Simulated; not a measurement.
# SiO2 (P3_221): V_Si, q = −2, part 2 of 2

Wanted: the geometry of V_Si at charge −2 in SiO2 (P3_221), and the states that it brings. We take a cell of 72 host atoms with 1 Si taken out.

Plane-wave PAW DFT, PBEsol; relaxation and single points of a defect supercell at fixed charge in a uniform background.

So far: The structure; Relaxation, PBEsol.

### Step 2. Relaxation, PBEsol (continued)

Level of this step: plane-wave PAW DFT, PBEsol; relaxation of all atoms of a defect supercell at fixed charge in a uniform background; PAW set soft_1.

Relaxation path:

| step | energy less that of the first step (eV) | largest force component (eV/Å) |
| --- | --- | --- |
| 1 | 0.0000 | 6.3750 |
| 2 | -2.2063 | 3.9680 |
| 3 | -3.9437 | 0.5265 |
| 4 | -4.1413 | 0.3247 |
| 5 | -4.1979 | 0.2039 |
| 6 | -4.2121 | 0.2114 |
| 7 | -4.2703 | 0.1331 |
| 8 | -4.2836 | 0.0482 |
| 9 | -4.2874 | 0.0290 |
| 10 | -4.2882 | 0.0273 |
| 11 | -4.2884 | 0.0296 |
| 12 | -4.2887 | 0.0062 |
| 13 | -4.2887 | 0.0063 |

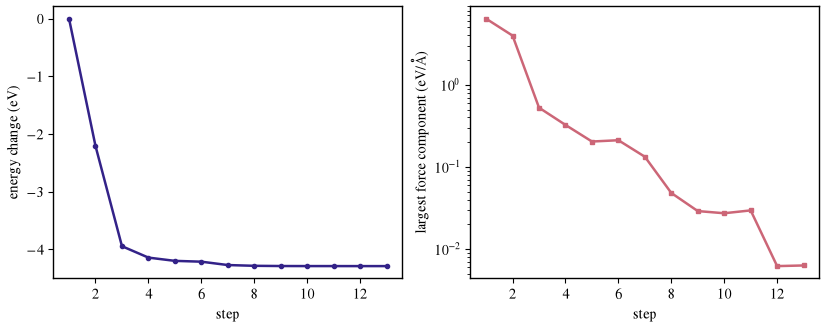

Energy and largest force along the relaxation.

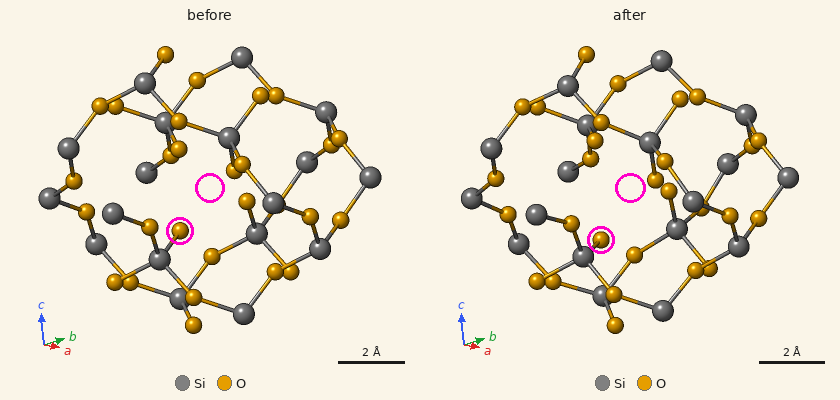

Before and after: the atoms that start within 5 Å of the centre. O7, which moves most, is ringed if it is among them. A ring with no atom in it marks the empty centre.

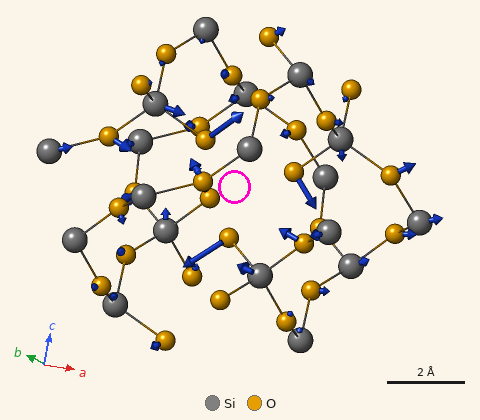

Displacements in the relaxation from the typed sites near the centre, exaggerated, the mean shift taken out; the longest in the cell stands for 0.50 Å. A ring marks the centre wherever it is empty.

The atoms that moved most (Å, from the sites as typed, ahead of the random displacement, the mean shift of all atoms taken out):

| atom | dx | dy | dz | length |
| --- | --- | --- | --- | --- |
| O7 | -0.338 | 0.110 | -0.349 | 0.498 |
| O14 | 0.266 | -0.244 | 0.341 | 0.497 |
| O5 | -0.216 | 0.183 | 0.273 | 0.393 |
| O16 | 0.238 | -0.093 | -0.256 | 0.361 |
| O22 | -0.207 | 0.098 | 0.058 | 0.236 |
| O52 | 0.184 | -0.133 | -0.057 | 0.234 |
| Si10 | 0.219 | -0.067 | -0.025 | 0.230 |
| Si3 | -0.167 | 0.152 | 0.021 | 0.227 |

The largest force component ends at 0.0063 eV/Å, within the tolerance of 0.02 eV/Å. The energy fell by 4.29 eV, counted from the randomly displaced start.

Neighbours of the ideal centre at the end:

| atom | distance (Å) |
| --- | --- |
| O16 | 1.756 |
| O5 | 1.775 |
| O14 | 1.838 |
| O7 | 1.846 |
| Si10 | 2.893 |
| Si3 | 2.905 |
| Si20 | 3.040 |
| Si45 | 3.040 |

### Step 3. Single point

The relaxed structure is kept and the sampling changed to a 2×2×2 shifted mesh. This run also reports how far each state near the gap is spread, and the spin density at the nuclei.

The sampling is now a 2×2×2 shifted mesh.

Contents of qm2_M2.point/input.yaml:

```yaml
crystal:
  checkpoint: "../qm2_M2.relax.run"
  host: checkpoint
total_charge: -2
basis:
  ecutwfc: 420
  xc_grid: 2
hamiltonian:
  xc: pbesol
  pseudopotentials: { kind: paw, paw: { folder: soft_1 }, xc_functional: pbe }
kpoints:
  mp_grid: { grid: [2, 2, 2], shift: [0.5, 0.5, 0.5] }
magnetization:
  spin_polarized: true
  initial_magnetization: 2
  spin_locking: { lock_magnetization: hard }
scf:
  occupations: { method: fermi_dirac, width: 0.01 }
  max_iter: 80
output:
  forces: true
  eigenvalues: true
  charged_corrections:
    epsilon: [2.49, 2.49, 2.52]
    static_epsilon: [4.63, 4.63, 4.85]
    defect_position: [0.264869, 0.264869, 0.5]
  eigenstates: { localisation: true }
  populations: true
  efg: {}
checkpoint:
  read: "../qm2_M2.relax.run"
  write: "../qm2_M2.point.run"
  compress: false
  write_wavefunctions: false
  write_every: 100000
```

Command:

```sh
$ dft run input.yaml --threads 8 --pin off --max-ram 22609MiB --backend cpu --events-out ev --progress --plain --runs-dir out
```

Numbers of over 12 decimals in the logs are rounded to 6 here.

What it wrote:

```text
[...]
crystal.checkpoint: the structure is that of <dir>, a `relax` run, at its step 13: its result, under pbesol at a charge of -2 e; 71 atoms read, 0 with a starting moment; crystal.structure_sha256 for this input is
[...]
Crystal: 71 atoms, lattice volume = 923.038 Å³
Basis set: ecut = 420 eV, 18049 PW (Γ), exchange–correlation on 144×144×150 points (8 copies of the dense FFT grid, shifted against one another)
Bands: 263, of which v1, the nominal top of the filled ones, is band 191 counted from 1 (190 counted from 0)
Symmetry: 1 space group operations
[...]
k-points: 4 of 8 (time reversal used)
[...]
Stability of the state it starts from, as read at its close in the collinear treatment: not read negative (Ritz values of 1 − χ₀K, real part plus size of imaginary part, from 0.98 to 4.6, by its mixing steps under no symmetry); [...]
Starting moments: Σ|m| = 2 μB on 71 of 71 sites; this step starts from the density that it was given
[...]
SCF iter   8: F=-41274.306138 eV  HF=-41274.306138 eV  |F-HF|=7.13e-10  |Δ(HF+E_count)|=   8.79e-9  Δρ=8.58e-7 (↑8.10e-7 ↓8.58e-7)  dr2=1.42e-8  dr2_m=1.57e-9  M=2.000 μB ∫|m|=2.128 μB  ethr=2.62e-11  ⟨swp⟩=4.8  Hψ=5536  notcnv=0
SCF 1 converged in 8 iterations: F = -41274.306138 eV  dr2 = 1.42e-8
[...]
SCF converged after 8 iterations
[...]
Magnetization: 2.0000 μB (192.0000 up, 190.0000 down)
Absolute magnetization: 2.1296 μB (∫|ρ↑−ρ↓|, with the PAW one-centre terms)
[...]
Per-site moments (μB) at R_I (Å): [(-6.505544307634091e-5, 0.663256), (-6.23427355141016e-6, 0.666241), (0.000382384, 0.657588), [... 68 left out ...]
Free energy (F): -41274.306138 eV
[...]
Internal energy: -41274.306137 eV  (E = F + TS)
E sigma→0 (E₀):  -41274.306138 eV
Entropy (-TS):   -0.000001 eV (-0.000 meV/atom)
Fermi energy:    3.811963 (↑ 5.665696, ↓ 3.811963) eV
[...]
--- Forces (eV/Å), atoms counted from 1 ---
  atom   1  Si    -0.00042249    -0.00367739     0.00114310
  atom   2  Si     0.00016482    -0.00292756     0.00006430
  atom   3  Si     0.00082337    -0.00004441    -0.00182652
  [... 1 atom left out ...]
  atom   5  O     -0.00066307    -0.00238599    -0.00176876
  [... 1 atom left out ...]
  atom   7  O     -0.00498886     0.00194776     0.00181162
  [... 2 atoms left out ...]
  atom  10  Si     0.00336514    -0.00252536     0.00391624
  [... 3 atoms left out ...]
  atom  14  O      0.00428596    -0.00295189    -0.00359416
  [... 1 atom left out ...]
  atom  16  O      0.00349453    -0.00092913     0.00130608
  [... 3 atoms left out ...]
  atom  20  Si     0.00324715    -0.00205374     0.00246734
  [... 1 atom left out ...]
  atom  22  O     -0.00138200    -0.00136043    -0.00206985
  [... 22 atoms left out ...]
  atom  45  Si    -0.00784504     0.00230299    -0.00033497
  [... 6 atoms left out ...]
  atom  52  O     -0.00288769    -0.00159643     0.00017863
  [... 19 atoms left out ...]
  max |Σ_I F_I| component: 6.17e-5 eV/Å
--- PAW observables at the nuclei: V_zz in 10²¹ V/m², potentials from the cell's mean, atoms counted from 1 ---
  [... 4 lines on atoms farther from the defect left out ...]
  atom   3  Si V_zz =    -4.927807   η = 0.3486   by run symmetry: allowed
            electrostatic potential = -1355.149416 V   contact ρ = 12819.048492 e/Å³   contact ρ_s (e/Å³): all electrons -0.157903, valence -0.155908
  [... 2 lines on atoms farther from the defect left out ...]
  atom   5  O  V_zz =    +7.219612   η = 0.8243   by run symmetry: allowed
[...]
atom   7  O  V_zz =    -9.824685   η = 0.9428   by run symmetry: allowed
[...]
atom  10  Si V_zz =    -4.898593   η = 0.3609   by run symmetry: allowed
[...]
atom  14  O  V_zz =    -9.955493   η = 0.9592   by run symmetry: allowed
[...]
atom  16  O  V_zz =    +7.223939   η = 0.7932   by run symmetry: allowed
[...]
atom  20  Si V_zz =    -4.639454   η = 0.3046   by run symmetry: allowed
[...]
atom  22  O  V_zz =    +9.925952   η = 0.1235   by run symmetry: allowed
[...]
atom  45  Si V_zz =    -4.606181   η = 0.3074   by run symmetry: allowed
[...]
atom  52  O  V_zz =    +9.962413   η = 0.1195   by run symmetry: allowed
[...]
F Makov-Payne    = n/a  (the rows are of the electrons' constant alone; dft place-levels tells what screens the charge)
[...]
--- Band table (eV; the first three rows and the last of 8) ---
[...]
[... further k-points left out ...]
--- Löwdin populations: 71 sites ---
  site symbol       q [e]    m [muB]
     0     Si      2.3080    -0.0012
     1     Si      2.3078    -0.0002
     2     Si      2.3601    -0.0082
  [... 1 atom left out ...]
     4      O      6.6119     0.4698
  [... 1 atom left out ...]
     6      O      6.6174     0.4651
  [... 2 atoms left out ...]
     9     Si      2.3592    -0.0083
  [... 3 atoms left out ...]
    13      O      6.6132     0.4727
  [... 1 atom left out ...]
    15      O      6.6074     0.4772
  [... 3 atoms left out ...]
    19     Si      2.3629    -0.0080
  [... 1 atom left out ...]
    21      O      6.7428     0.0003
  [... 22 atoms left out ...]
    44     Si      2.3627    -0.0077
  [... 6 atoms left out ...]
    51      O      6.7427     0.0003
  [... 19 atoms left out ...]
  spilling = 0.013769 (of n_electrons = 382.000000)
```

The job ended after 83 s (8 threads of Arm Neoverse V2, shared host; peak memory 7.9 GiB; 11 min of CPU time).

In the SCF lines HF is the Harris–Foulkes energy and dr2 the Hartree energy of the density residual, in eV; the loop may stop once dr2 is under the threshold and the program's other checks hold. Hψ counts applications of the Hamiltonian.

Under PBEsol at a 2×2×2 shifted mesh the largest force component on this structure is 0.01 eV/Å.

From eigenstates.tsv, first k-point; energies on the run's zero. The participation number counts the atoms that a state is spread over, of 71; bands count from 0.

| spin | band | energy (eV) | occupation | participation | largest share on | share |
| --- | --- | --- | --- | --- | --- | --- |
| down | 184 | 3.004 | 1.00 | 6.1 | O14 | 0.24 |
| down | 185 | 3.205 | 1.00 | 4.7 | O14 | 0.34 |
| down | 186 | 3.357 | 1.00 | 4.7 | O16 | 0.39 |
| down | 187 | 3.386 | 1.00 | 3.5 | O5 | 0.46 |
| down | 188 | 3.496 | 1.00 | 5.6 | O7 | 0.24 |
| down | 189 | 3.686 | 1.00 | 5.1 | O7 | 0.29 |
| down | 190 | 3.938 | 0.00 | 4.5 | O7 | 0.31 |
| down | 191 | 3.956 | 0.00 | 4.5 | O14 | 0.34 |
| down | 192 | 8.470 | 0.00 | 62.8 | O59 | 0.03 |
| down | 193 | 9.138 | 0.00 | 56.5 | O33 | 0.04 |
| down | 194 | 9.192 | 0.00 | 50.9 | O8 | 0.04 |
| up | 186 | 2.690 | 1.00 | 5.3 | O5 | 0.29 |
| up | 187 | 2.787 | 1.00 | 4.2 | O16 | 0.34 |
| up | 188 | 2.868 | 1.00 | 3.9 | O14 | 0.37 |
| up | 189 | 3.031 | 1.00 | 4.8 | O16 | 0.32 |
| up | 190 | 3.080 | 1.00 | 3.5 | O5 | 0.41 |
| up | 191 | 3.269 | 1.00 | 3.0 | O7 | 0.43 |
| up | 192 | 8.456 | 0.00 | 63.2 | O59 | 0.03 |
| up | 193 | 9.125 | 0.00 | 57.0 | O33 | 0.04 |
| up | 194 | 9.180 | 0.00 | 51.4 | O8 | 0.04 |
| up | 195 | 9.361 | 0.00 | 54.3 | O69 | 0.04 |
| up | 196 | 9.795 | 0.00 | 54.3 | O40 | 0.04 |

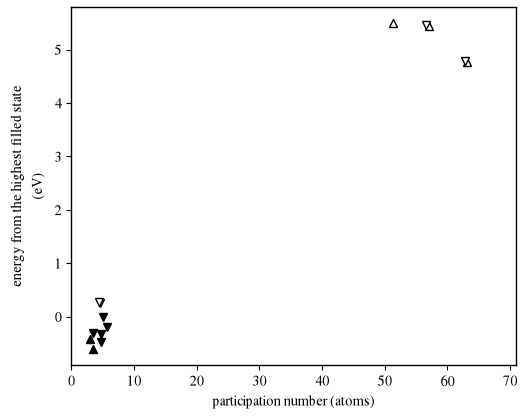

States next to the filling edge at the first k-point: energy against spread. Filled marks are occupied, open marks empty; triangles up and down are the spins.

Under PBEsol at the first k-point of a 2×2×2 shifted mesh, the highest filled state is spin down, spread over 5 of 71 atoms, and the lowest empty one, 0.25 eV above it, is spin down, spread over 5 of 71 atoms.

Löwdin populations of the atoms near the centre, and their excess over far atoms of the same element, which can also hold differences between inequivalent host sites (the log counts sites from 0):

| atom | distance from the centre (Å) | electrons | excess |
| --- | --- | --- | --- |
| O16 | 1.76 | 6.607 | -0.144 |
| O5 | 1.78 | 6.612 | -0.140 |
| O14 | 1.84 | 6.613 | -0.138 |
| O7 | 1.85 | 6.617 | -0.134 |
| Si10 | 2.89 | 2.359 | 0.048 |
| Si3 | 2.90 | 2.360 | 0.049 |
| Si20 | 3.04 | 2.363 | 0.052 |
| Si45 | 3.04 | 2.363 | 0.051 |

The largest moments in the atoms' spheres: O16 0.33, O14 0.33, O5 0.33, O7 0.33, O24 0.02, O50 0.02 μB.

Isotropic hyperfine couplings from the contact spin densities (Fermi contact term with core polarisation, no dipolar part), the largest:

| atom | isotope | distance from the centre (Å) | contact spin density (e/Å³) | A (MHz) |
| --- | --- | --- | --- | --- |
| O14 | 17O | 1.84 | 0.332 | -14.9 |
| Si45 | 29Si | 3.04 | -0.223 | 14.7 |
| Si20 | 29Si | 3.04 | -0.220 | 14.5 |
| O7 | 17O | 1.85 | 0.313 | -14.1 |
| Si3 | 29Si | 2.90 | -0.158 | 10.4 |
| Si10 | 29Si | 2.89 | -0.157 | 10.4 |
| O16 | 17O | 1.76 | 0.213 | -9.6 |
| O5 | 17O | 1.78 | 0.210 | -9.5 |
| O53 | 17O | 4.20 | 0.171 | -7.7 |
| O21 | 17O | 4.21 | 0.161 | -7.2 |

### Step 4. Summary of results

* charge: −2
* total moment: 2.00 μB, locked in the input
* energy gained in the first finished relaxation of this state as set up: 4.29 eV, from the randomly displaced start
* largest displacement from the ideal sites: 0.50 Å
* atoms nearest to the centre: O 1.76, O 1.78, O 1.84, O 1.85, Si 2.89, Si 2.90 Å
* highest filled state at the first k-point: spin down, spread over 5 of 71 atoms
* lowest empty state at the first k-point: 0.25 eV above it, spin down, spread over 5 of 71 atoms
* largest moment in an atom's sphere: 0.33 μB on O16; 3 others come within a tenth of that
* largest contact hyperfine coupling: -14.9 MHz (17O, O14)

What this shows: At charge −2 the cell relaxes by 4.29 eV from its start (a figure that depends in part on that start) in its first finished relaxation; after the last one (PBEsol) atoms stand up to 0.50 Å from the ideal sites; at the first k-point the highest filled state is spread over 5 of 71 atoms and the lowest empty one lies 0.25 eV above it. The energy fell by 4.289 eV from the randomly displaced start; against the sites as typed, O7 ends farthest off, by 0.50 Å, once the mean shift is taken out. Limits: PBEsol makes the gap too small and tends to spread out bound carriers.

[Logs are printed without paths, hosts, clocks, repeated set-up lines and the standing remarks that a program may print on its own settings, such as how far it seeks lower states.]

[Hosts, paths, dates, database ids (printed as entryN), source tags and the programs' standing remarks are cut or masked in the printed files.]

[A defect's name tells the site on which it was built; relaxed atoms can leave that site.]

[For some hosts the program warned that the k-mesh of the response run may be too coarse for force constants and the static dielectric constant; such warnings are not shown here.]
